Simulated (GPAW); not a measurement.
# Core-hole calculation of the Li K edge in LiF (Griceite, Fm-3m), part 2 of 4

How does the Li K edge of LiF (Griceite, Fm-3m) move when the bonds are compressed or stretched?

GPAW 26.7.0; X-ray absorption from dipole matrix elements to empty bands, plane-wave PAW PBE.

So far. Step 2 (The field without a hole): The mesh shows a gap of 9.05 eV, so the hole is first treated in a charged cell, without the excited electron.

## 4. Spectrum with FCH, Li atom 2

The holes are 5.7 Å apart. In GPAW the data set carries the hole's charge, so charge=0 means a charged cell and charge=-1 a neutral one. The excited electron is left out and a uniform background balances the charge. After the field has converged, empty bands are computed with the density fixed and the dipole matrix elements are summed.

The absorber has 6 F at 2.01 Å (octahedral, site symmetry m-3m).

The input, xas.py:

```python
import numpy as np
from ase import Atoms
from ase.parallel import parprint, paropen
from gpaw import GPAW, PW, FermiDirac, Mixer, MixerDif, setup_paths
from gpaw.test import gen
setup_paths.insert(0, '.')
gen('Li', name='fch1s', xcname='PBE', corehole=(1, 0, 1), write_xml=True)
from gpaw.mpi import world
world.barrier()

atoms = Atoms('F8Li8',
    cell=[[0, 4.028, 4.028],
     [4.028, 0, 4.028],
     [4.028, 4.028, 0]],
    scaled_positions=[[0.25, 0.25, 0.25],
     [0.25, 0.25, 0.75],
     [0.25, 0.75, 0.25],
     [0.75, 0.25, 0.25],
     [0.25, 0.75, 0.75],
     [0.75, 0.25, 0.75],
     [0.75, 0.75, 0.25],
     [0.75, 0.75, 0.75],
     [0, 0, 0],
     [0, 0, 0.5],
     [0, 0.5, 0],
     [0.5, 0, 0],
     [0, 0.5, 0.5],
     [0.5, 0, 0.5],
     [0.5, 0.5, 0],
     [0.5, 0.5, 0.5]],
    pbc=True)
atoms.calc = calc = GPAW(legacy_gpaw=True, mode=PW(500, force_complex_dtype=True), xc='PBE', setups={8: 'fch1s'},
    kpts={'size': (4, 4, 4), 'gamma': True}, occupations=FermiDirac(0.02),
    charge=0, mixer=Mixer(0.1, 5, 50), maxiter=150,
    convergence={'density': 0.0001, 'eigenstates': 1e-6}, txt='scf.txt')
energy = atoms.get_potential_energy() + calc.get_reference_energy()
ef = calc.get_fermi_level()
out = dict(energy=energy, fermi=ef, forces=atoms.get_forces().tolist())
parprint(f'all-electron energy {energy:.4f} eV, Fermi level {ef:.4f} eV')
ev = np.array([[calc.get_eigenvalues(k, s) for k in range(len(calc.get_ibz_k_points()))] for s in range(calc.get_number_of_spins())])
out['homo'], out['lumo'], out['counts'] = ev[ev < ef].max(), ev[ev > ef].min(), sorted(set((ev < ef).sum((0, 2)).tolist()))
out['filled'] = (ev[:, 0] < ef).sum(1).tolist()

from ase.units import Ha
from gpaw.xas import dipole_matrix_elements
nb = int(calc.get_number_of_electrons() / 2) + 81
top, nb = nb, nb + 8 + nb // 12
nscf = calc.fixed_density(kpts={'size': (5, 5, 5), 'gamma': True}, nbands=nb,
    convergence={'bands': top, 'eigenstates': 5e-3}, maxiter=60, txt='nscf.txt')
cell = atoms.cell.array
ops = [cell.T @ U.T @ np.linalg.inv(cell.T) for U in nscf.wfs.kd.symmetry.op_scc]
filled = [32]  # bands filled in the ground state, by spin
E = np.arange(-6, 34, 0.1)
fwhm = np.interp(E, [4, 25], [0.9, 3.5])
Y, X, zero, highest = 0, 0, 1e9, 1e9
for spin in range(nscf.get_number_of_spins()):
    wfs = nscf.wfs
    mine = wfs.bd.get_slice()  # this rank's bands
    A = dipole_matrix_elements(wfs.setups[8])
    eps = np.zeros((wfs.kd.nibzkpts, nb))
    d = np.zeros((3, A.shape[1], wfs.kd.nibzkpts, nb), complex)
    for kpt in wfs.kpt_u:
        if kpt.s == spin and 8 in kpt.P_ani:
            eps[kpt.k, mine] = kpt.eps_n * Ha
            d[:, :, kpt.k, mine] = (kpt.weight * wfs.nspins / 2) ** 0.5 * np.inner(A, kpt.P_ani[8])
    world.sum(eps)
    world.sum(d)
    T = np.einsum('amkn,bmkn->abkn', d, d.conj()).real
    T = sum(np.einsum('ai,ijkn,bj->abkn', R, T, R) for R in ops) / len(ops)
    empty = np.ones_like(eps, bool) & (np.arange(nb) >= filled[spin])
    zero, highest = min(zero, eps[empty].min()), min(highest, eps[:, top - 1].min())
    lines = [(eps, T, empty)] if spin == 0 else lines + [(eps, T, empty)]
for eps, T, empty in lines:
    f = np.einsum('aakn->akn', T).reshape(3, -1)
    x = eps.ravel() - zero
    w = np.interp(x, E, fwhm) / 2.35482
    g = np.exp(-0.5 * ((E[:, None] - x) / w) ** 2) / (w * (2 * np.pi) ** 0.5)
    Y = Y + (f * empty.ravel()) @ g.T
    X = X + (f * ~empty.ravel()) @ g.T
out.update(E=E.round(2).tolist(), xas=Y.tolist(), xes=X.tolist(), zero=zero, valid=highest - zero, nk=len(eps), nb=nb)
for i in range(0, len(E), 10):
    parprint(f'{E[i]:7.2f}', *(f'{v:10.3e}' for v in Y[:, i]))
import json
with paropen('out.json', 'w') as f:
    json.dump(out, f)
```

The run is started by

```
> OMP_NUM_THREADS=1 mpirun -n 4 gpaw python xas.py
```

Numbers of over 12 decimals in the logs are rounded to 6 here.

What it wrote:

```text
Input parameters:
  convergence: {density: 0.0001,
                eigenstates: 1e-06}
  kpts: {gamma: True,
         size: (4, 4, 4)}
  maxiter: 150
  mixer: {backend: pulay,
          beta: 0.1,
          method: separate,
          nmaxold: 5,
          weight: 50}
  mode: {ecut: 500.0,
         force_complex_dtype: True,
         name: pw}
  occupations: {fixmagmom: False,
                name: fermi-dirac,
                width: 0.02}
  setups: {8: fch1s}
  xc: PBE

Initialize ...

[... PAW data sets ...]

Reference energy: -23266.542007  # eV

Spin-paired calculation

[... convergence settings ...]
Symmetries present (total): 48
  [... symmetry matrices ...]

64 k-points: 4 x 4 x 4 Monkhorst-Pack grid + [1/8,1/8,1/8]
8 k-points in the irreducible part of the Brillouin zone
       k-points in crystal coordinates                weights
   0:     0.00000000    0.00000000    0.00000000          1/64
   1:     0.25000000    0.25000000    0.00000000          6/64
   2:     0.25000000    0.25000000    0.25000000          8/64
   3:     0.50000000    0.25000000   -0.25000000          6/64
   4:     0.50000000    0.25000000    0.25000000         12/64
   5:     0.50000000    0.50000000    0.00000000          3/64
   6:     0.50000000    0.50000000    0.25000000         24/64
   7:     0.50000000    0.50000000    0.50000000          4/64

Wave functions: Plane wave expansion
  Cutoff energy: 500.000 eV
  Number of coefficients (min, max): 3287, 3341
  Pulay-stress correction: 0.000000 eV/Ang^3 (de/decut=0.000000)
  Using FFTW library
  Wavefunction extrapolation:
    Improved wavefunction reuse through dual PAW basis

Occupation numbers: Fermi-Dirac:
  width: 0.0200  # eV

Eigensolver
   Davidson(niter=2)

Densities:
  Coarse grid: 30*30*30 grid
  Fine grid: 60*60*60 grid
  Total Charge: 1.000000

Density mixing:
  Method: separate
  Backend: pulay
  Linear mixing parameter: 0.1
  old densities: 5
  Width of damping distribution: 1.1
  Damping of long wavelength oscillations: 50

[... Hamiltonian set-up ...]
Number of atoms: 16
Number of atomic orbitals: 64
Number of bands in calculation: 43
Number of valence electrons: 64
Bands to converge: occupied

... initialized

Initializing position-dependent things.

Density initialized from atomic densities
Creating initial wave functions:
  43 bands from LCAO basis set

                          F
                    F
                     F
               F    Li   F
             Li   F

               Li   F
        Li   F    Li
            Li
             Li
       Li

Atomic positions and initial magnetic moments

Positions:
   0 F      2.014000    2.014000    2.014000    ( 0.0000,  0.0000,  0.0000)
   1 F      4.028000    4.028000    2.014000    ( 0.0000,  0.0000,  0.0000)
   2 F      4.028000    2.014000    4.028000    ( 0.0000,  0.0000,  0.0000)
   3 F      2.014000    4.028000    4.028000    ( 0.0000,  0.0000,  0.0000)
   4 F      6.042000    4.028000    4.028000    ( 0.0000,  0.0000,  0.0000)
   5 F      4.028000    6.042000    4.028000    ( 0.0000,  0.0000,  0.0000)
   6 F      4.028000    4.028000    6.042000    ( 0.0000,  0.0000,  0.0000)
[...]
13 Li     2.014000    4.028000    2.014000    ( 0.0000,  0.0000,  0.0000)
  14 Li     2.014000    2.014000    4.028000    ( 0.0000,  0.0000,  0.0000)
  15 Li     4.028000    4.028000    4.028000    ( 0.0000,  0.0000,  0.0000)

Unit cell:
           periodic     x           y           z      points  spacing
  1. axis:    yes    0.000000    4.028000    4.028000    30     0.1550
  2. axis:    yes    4.028000    0.000000    4.028000    30     0.1550
  3. axis:    yes    4.028000    4.028000    0.000000    30     0.1550

  Lengths:   5.696452   5.696452   5.696452
  Angles:   60.000000  60.000000  60.000000

Effective grid spacing dv^(1/3) = 0.1692

iter:   1   -90.041854
iter:   2   -89.670583   -1.65  -1.20
iter:   3   -89.327153   -1.29  -1.26
iter:   4   -89.654879   -1.77  -1.45
iter:   5   -89.505075   -1.51  -1.80
iter:   6   -89.480114   -3.26  -2.29
iter:   7   -89.479544c  -4.25  -2.93
iter:   8   -89.479903c  -4.64  -3.20
iter:   9   -89.479779c  -3.92  -3.22
iter:  10   -89.479614c  -5.50  -3.31
iter:  11   -89.479597c  -5.17  -3.71
iter:  12   -89.479595c  -6.56c -4.09c

Converged after 12 iterations.

Dipole moment: (0.000000, 0.000000, -0.000000) |e|*Ang

Energy contributions relative to reference atoms: (reference = -23266.542007)

Kinetic:        +67.914892
Potential:      -85.187598
External:        +0.000000
XC:             -74.110807
Entropy (-ST):   -0.000000
Local:           +1.903918
SIC:             +0.000000
--------------------------
Free energy:    -89.479595
Extrapolated:   -89.479595

Showing only first 2 kpts
 Kpt  Band  Eigenvalues  Occupancy
  0    30     -0.29506    2.00000
  0    31     -0.29506    2.00000
  0    32      7.80448    0.00000
  0    33      9.08713    0.00000

  1    30     -0.37125    2.00000
  1    31     -0.37075    2.00000
  1    32      8.38925    0.00000
[...]
Fermi level: 2.74912

Gap: 8.100 eV
Transition (v -> c):
  (s=0, k=0, n=31, [0.00, 0.00, 0.00]) -> (s=0, k=0, n=32, [0.00, 0.00, 0.00])
No difference between direct/indirect transitions

Forces in eV/Ang:
  0 F    -0.00000   -0.00000    0.00000
  1 F    -0.00000   -0.00000   -1.51053
  2 F    -0.00000   -1.51053   -0.00000
  3 F    -1.51053   -0.00000    0.00000
  4 F     1.51053   -0.00000   -0.00000
  5 F    -0.00000    1.51053    0.00000
  6 F    -0.00000   -0.00000    1.51053
[...]
13 Li    0.00000    0.00000    0.00000
 14 Li    0.00000    0.00000    0.00000
 15 Li    0.00000    0.00000    0.00000
Scalar-relativistic atomic PBE calculation for Li (Lithium, Z=3)
Core hole in 1s state (1s occupation: 1.0)
300 radial gridpoints.
|------------------------------------------------|
|------------------------------------------------|
[... the atom generator's iteration count ...]

Energy contributions:
-------------------------
Kinetic:       +4.912696
XC:            -0.957647
Potential:     -8.893459
-------------------------
Total:         -4.938410

state      eigenvalue         ekin         rmax
-----------------------------------------------
1s^1.0 :    -3.159779     4.281063        0.337
2s^1.0 :    -0.455748     0.631633        2.136
2p^0.0 :    -0.371637     0.561325        1.929
-----------------------------------------------
(units: Bohr and Hartree)

Generating PAW setup
Kinetic energy of the core from tauc = 4.281643
Cutoffs:
rc(s)=2.000
rc(p)=2.000
rc(d)=2.000
rc(vbar)=1.800
rc(comp)=2.000
rc(nct)=2.000

Kinetic energy of the core states: 4.281063
Charge: 1.0
Core electrons: 1.0
Valence electrons: 1.0
Pseudo-core charge: 0.037699
Shape function alpha=2.500
Pseudo-electron charge 1.065086
state    eigenvalue         norm
--------------------------------
2s(1) :    -0.455748     1.027388
*s    :     0.544252
2p(0) :    -0.371637     0.945749
*p    :     0.628363
*d    :     0.000000
--------------------------------

Diagonalizing with gridspacing h=0.050

state   all-electron     PAW
-------------------------------
2s:      -0.455748    -0.455768
2p:      -0.371637    -0.371747
*d:                   -0.094387
*f:                   -0.020949
-------------------------------
all-electron energy -23356.0216 eV, Fermi level 2.7491 eV
[...]
31.00  6.154e-04  6.154e-04  6.154e-04
  32.00  6.449e-04  6.449e-04  6.449e-04
  33.00  7.820e-04  7.820e-04  7.820e-04
```

Elapsed: 27 s, on 4 MPI ranks of Arm Neoverse V2, shared host; peak memory 0.27 GiB.

The Li K spectrum, Li atom 2, full core hole (charged cell) (energy from the lowest empty level; intensity scaled to a mean of 1 over the first 20 eV):

```csv
E (eV),intensity
-2.0,0.00
-0.5,0.00
1.0,1.06
2.5,5.02
4.0,0.51
5.5,1.90
7.0,0.49
8.5,2.63
10.0,0.61
11.5,0.12
13.0,0.15
14.5,0.18
16.0,0.23
17.5,0.30
19.0,0.32
20.5,0.30
22.0,0.27
23.5,0.32
25.0,0.48
26.5,0.57
28.0,0.47
29.5,0.29
```

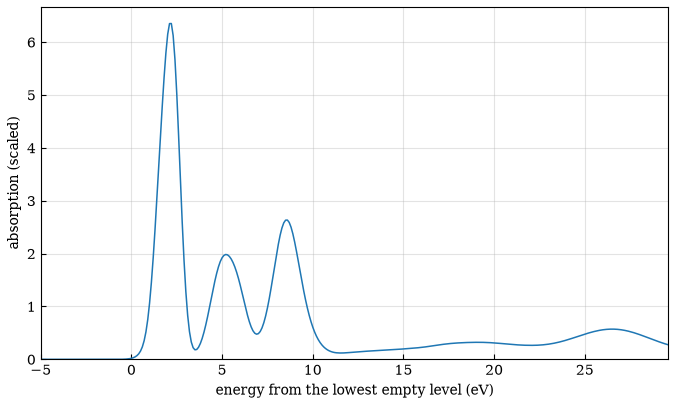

The Li K edge, Li atom 2, full core hole (charged cell): main maxima at 2.2, 5.2 and 8.6 eV.

Main maxima below 24 eV (height): 2.2 eV (6.35), 5.2 eV (1.98) and 8.6 eV (2.64). A K edge sees empty p states on the absorber.

The hole costs E(hole) − E(ground) = 54.34 eV, and the lowest empty level of the hole cell on the spectrum's mesh lies at 7.80 eV, which puts the zero at 62.15 eV. One term is added: -3.34 eV, since the hole is spin-paired here and a spin-polarised one costs that much less in the free atom (computed apart). The photon energy is then 58.81 eV. The tabulated edge of the element is 54.7 eV. The functional and the charged cell's background leave an error of a few eV in such absolute values.

## 5. Supercell without a hole, the energy reference

The cell changes for the next run, so it gets a reference energy of its own.

The cell differs from the one that the last finished run ended in (a 5.696 → 5.580 Å, b 5.696 → 5.580 Å, c 5.696 → 5.580 Å).

The input, scf.py:

```python
import numpy as np
from ase import Atoms
from ase.parallel import parprint, paropen
from gpaw import GPAW, PW, FermiDirac, Mixer, MixerDif, setup_paths
from gpaw.test import gen
setup_paths.insert(0, '.')
gen('Li', name='nch1s', xcname='PBE', corehole=(1, 0, 0), write_xml=True)
from gpaw.mpi import world
world.barrier()

atoms = Atoms('F8Li8',
    cell=[[0, 3.94577285, 3.94577285],
     [3.94577285, 0, 3.94577285],
     [3.94577285, 3.94577285, 0]],
    scaled_positions=[[0.25, 0.25, 0.25],
     [0.25, 0.25, 0.75],
     [0.25, 0.75, 0.25],
     [0.75, 0.25, 0.25],
     [0.25, 0.75, 0.75],
     [0.75, 0.25, 0.75],
     [0.75, 0.75, 0.25],
     [0.75, 0.75, 0.75],
     [0, 0, 0],
     [0, 0, 0.5],
     [0, 0.5, 0],
     [0.5, 0, 0],
     [0, 0.5, 0.5],
     [0.5, 0, 0.5],
     [0.5, 0.5, 0],
     [0.5, 0.5, 0.5]],
    pbc=True)
atoms.calc = calc = GPAW(legacy_gpaw=True, mode=PW(500, force_complex_dtype=True), xc='PBE', setups={8: 'nch1s'},
    kpts={'size': (4, 4, 4), 'gamma': True}, occupations=FermiDirac(0.02),
    charge=0, mixer=Mixer(0.1, 5, 50), maxiter=150,
    convergence={'density': 0.0001, 'eigenstates': 1e-6}, txt='scf.txt')
energy = atoms.get_potential_energy() + calc.get_reference_energy()
ef = calc.get_fermi_level()
out = dict(energy=energy, fermi=ef, forces=atoms.get_forces().tolist())
parprint(f'all-electron energy {energy:.4f} eV, Fermi level {ef:.4f} eV')
ev = np.array([[calc.get_eigenvalues(k, s) for k in range(len(calc.get_ibz_k_points()))] for s in range(calc.get_number_of_spins())])
out['homo'], out['lumo'], out['counts'] = ev[ev < ef].max(), ev[ev > ef].min(), sorted(set((ev < ef).sum((0, 2)).tolist()))
out['filled'] = (ev[:, 0] < ef).sum(1).tolist()
import json
with paropen('out.json', 'w') as f:
    json.dump(out, f)
```

The run is started by

```
> OMP_NUM_THREADS=1 mpirun -n 4 gpaw python scf.py
```

What it wrote:

```text
Input parameters:
  convergence: {density: 0.0001,
                eigenstates: 1e-06}
  kpts: {gamma: True,
         size: (4, 4, 4)}
  maxiter: 150
  mixer: {backend: pulay,
          beta: 0.1,
          method: separate,
          nmaxold: 5,
          weight: 50}
  mode: {ecut: 500.0,
         force_complex_dtype: True,
         name: pw}
  occupations: {fixmagmom: False,
                name: fermi-dirac,
[...]
--------------------------------
2s(1) :    -0.105634     0.996748
*s    :     0.894366
2p(0) :    -0.040062     0.995801
*p    :     0.959938
*d    :     0.000000
--------------------------------

Diagonalizing with gridspacing h=0.050

state   all-electron     PAW
-------------------------------
2s:      -0.105634    -0.105613
2p:      -0.040062    -0.039956
*d:                    0.026585
*f:                    0.060870
-------------------------------
all-electron energy -23410.0552 eV, Fermi level 3.4044 eV
[key lines of the parts left out:]
Converged after 10 iterations.
Dipole moment: (-0.000000, -0.000000, -0.000000) |e|*Ang
Free energy:    -75.106340
Fermi level: 3.40442
```

Wall time 9 s (4 MPI ranks); peak memory 0.26 GiB; 36 s of CPU time.

Reference energy: -23410.055 eV with the cores included.

## 6. Spectrum with FCH, Li atom 2

Shorter bonds are expected to push antibonding states and scattering resonances up, and longer ones down; the cell is scaled to test that.

Changed against the first core-hole run: volume scale from 1 to 0.94.

Edit xas.py of step 4 so:

```diff
@@ -11,5 +11,5 @@
 atoms = Atoms('F8Li8',
-    cell=[[0, 4.028, 4.028],
-     [4.028, 0, 4.028],
-     [4.028, 4.028, 0]],
+    cell=[[0, 3.94577285, 3.94577285],
+     [3.94577285, 0, 3.94577285],
+     [3.94577285, 3.94577285, 0]],
     scaled_positions=[[0.25, 0.25, 0.25],
@@ -45,3 +45,3 @@
 from gpaw.xas import dipole_matrix_elements
-nb = int(calc.get_number_of_electrons() / 2) + 81
+nb = int(calc.get_number_of_electrons() / 2) + 76
 top, nb = nb, nb + 8 + nb // 12
```

The run is started by

```
> OMP_NUM_THREADS=1 mpirun -n 4 gpaw python xas.py
```

What it wrote:

```text
Input parameters:
  convergence: {density: 0.0001,
                eigenstates: 1e-06}
  kpts: {gamma: True,
         size: (4, 4, 4)}
  maxiter: 150
  mixer: {backend: pulay,
          beta: 0.1,
          method: separate,
          nmaxold: 5,
          weight: 50}
  mode: {ecut: 500.0,
         force_complex_dtype: True,
         name: pw}
  occupations: {fixmagmom: False,
                name: fermi-dirac,
[...]
*p    :     0.628363
*d    :     0.000000
--------------------------------

Diagonalizing with gridspacing h=0.050

state   all-electron     PAW
-------------------------------
2s:      -0.455748    -0.455768
2p:      -0.371637    -0.371747
*d:                   -0.094387
*f:                   -0.020949
-------------------------------
all-electron energy -23356.3868 eV, Fermi level 3.4315 eV
[...]
32.00  5.408e-04  5.408e-04  5.408e-04
  33.00  5.774e-04  5.774e-04  5.774e-04
[key lines of the parts left out:]
Converged after 12 iterations.
Dipole moment: (-0.000000, -0.000000, -0.000000) |e|*Ang
Free energy:    -89.844786
Fermi level: 3.43150
```

Wall time 25 s (4 MPI ranks); peak memory 0.26 GiB.

```csv
E (eV),first run,this run
-2.0,0.00,0.00
-1.0,0.00,0.00
0.0,0.02,0.03
1.0,1.06,1.60
2.0,6.15,6.10
3.0,1.28,0.92
4.0,0.51,0.53
5.0,1.92,1.85
6.0,1.40,1.45
7.0,0.49,0.44
8.0,1.98,1.90
9.0,2.22,2.34
10.0,0.61,0.67
11.0,0.15,0.16
12.0,0.13,0.13
13.0,0.15,0.15
14.0,0.17,0.17
15.0,0.20,0.19
16.0,0.23,0.21
17.0,0.28,0.25
18.0,0.31,0.29
19.0,0.32,0.31
20.0,0.31,0.31
21.0,0.28,0.28
22.0,0.27,0.25
23.0,0.29,0.25
24.0,0.37,0.29
25.0,0.48,0.38
26.0,0.56,0.48
27.0,0.56,0.54
28.0,0.47,0.51
29.0,0.34,0.41
```

Against the first run the r.m.s. difference is 11 %. The highest intensity below 16 eV goes from 2.2 eV (6.35) to 2.1 eV (6.15).

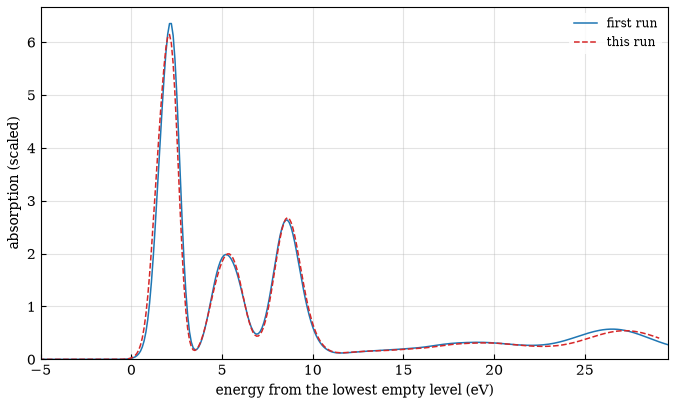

The effect of the change (volume scale from 1 to 0.94).

The photon energy of the zero moves by +0.33 eV.

## 7. Reference energy of the supercell

The cell changes for the next run, so it gets a reference energy of its own.

The cell differs from the one that the last finished run ended in (a 5.580 → 5.639 Å, b 5.580 → 5.639 Å, c 5.580 → 5.639 Å).

Edit scf.py of step 5 so:

```diff
@@ -11,5 +11,5 @@
 atoms = Atoms('F8Li8',
-    cell=[[0, 3.94577285, 3.94577285],
-     [3.94577285, 0, 3.94577285],
-     [3.94577285, 3.94577285, 0]],
+    cell=[[0, 3.98731035, 3.98731035],
+     [3.98731035, 0, 3.98731035],
+     [3.98731035, 3.98731035, 0]],
     scaled_positions=[[0.25, 0.25, 0.25],
```

The run is started by

```
> OMP_NUM_THREADS=1 mpirun -n 4 gpaw python scf.py
```

What it wrote:

```text
Input parameters:
  convergence: {density: 0.0001,
                eigenstates: 1e-06}
  kpts: {gamma: True,
         size: (4, 4, 4)}
  maxiter: 150
  mixer: {backend: pulay,
          beta: 0.1,
          method: separate,
          nmaxold: 5,
          weight: 50}
  mode: {ecut: 500.0,
         force_complex_dtype: True,
         name: pw}
  occupations: {fixmagmom: False,
                name: fermi-dirac,
[...]
--------------------------------
2s(1) :    -0.105634     0.996748
*s    :     0.894366
2p(0) :    -0.040062     0.995801
*p    :     0.959938
*d    :     0.000000
--------------------------------

Diagonalizing with gridspacing h=0.050

state   all-electron     PAW
-------------------------------
2s:      -0.105634    -0.105613
2p:      -0.040062    -0.039956
*d:                    0.026585
*f:                    0.060870
-------------------------------
all-electron energy -23410.2399 eV, Fermi level 3.0478 eV
[key lines of the parts left out:]
Converged after 10 iterations.
Dipole moment: (-0.000000, -0.000000, -0.000000) |e|*Ang
Free energy:    -75.290994
Fermi level: 3.04781
```

Wall time 8.9 s (4 MPI ranks); peak memory 0.26 GiB.

Reference energy: -23410.240 eV with the cores included.

[end of part 2 of 4]

[Banner, clock and machine lines of the logs are left out without a mark of their own.]

[Logs are printed without paths, hosts, clocks, repeated set-up lines and the standing remarks that a program may print on its own settings, such as how far it seeks lower states.]

[Hosts, paths, dates, database ids (printed as entryN), source tags and the programs' standing remarks are cut or masked in the printed files.]

[Lists of maxima count a maximum above −3 eV only where it reaches 4 % of the highest in the window and stands out from its surroundings by 2 % of it (1.5 % where it reaches 55 %); shoulders and weaker maxima are passed over, and of the rest the first, up to two pre-edge ones and the few strongest are named.]
